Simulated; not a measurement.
# As on the O site in La₂O₃: how the atoms around it move

As on the O site in La₂O₃, a crystal with space group P3̄m1: charge state −1, in a supercell of 90 atoms. The atoms were relaxed with PBEsol.

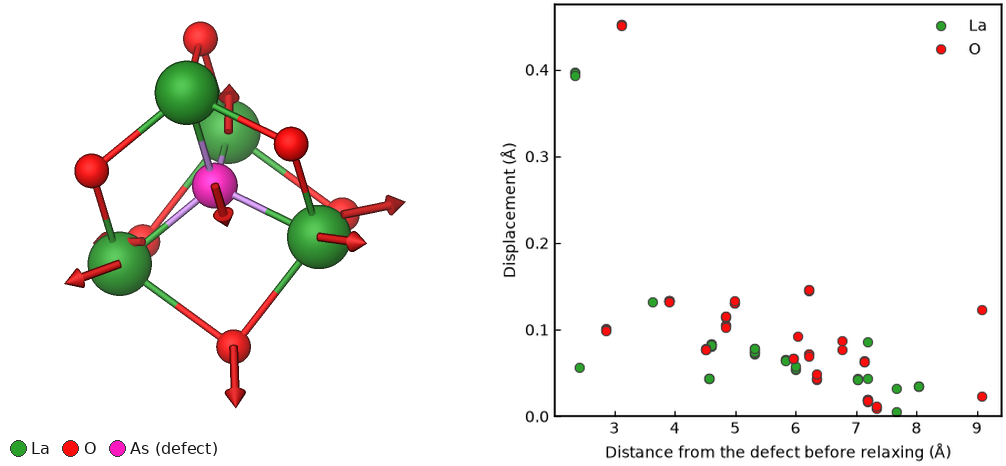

Left: the surroundings of the defect before relaxing, with arrows 3 times as long as the displacements. Right: how far each other atom moves.

The nearest neighbours of the As atom are four La. Their distance from it grows from 2.37 to 2.70 Å on average. As itself leaves the site's centre by 0.36 Å. The largest displacement of another atom is 0.45 Å; beyond 5.9 Å, half the shortest distance between a defect and its periodic image, no atom moves by more than 0.15 Å.

The run (relaxation of atoms, PBEsol, La36AsO53, 90 atoms, charge -1, k-mesh 1×1×1, cutoff 420 eV) took 7 min on 4 threads of Arm Neoverse V1, shared host.
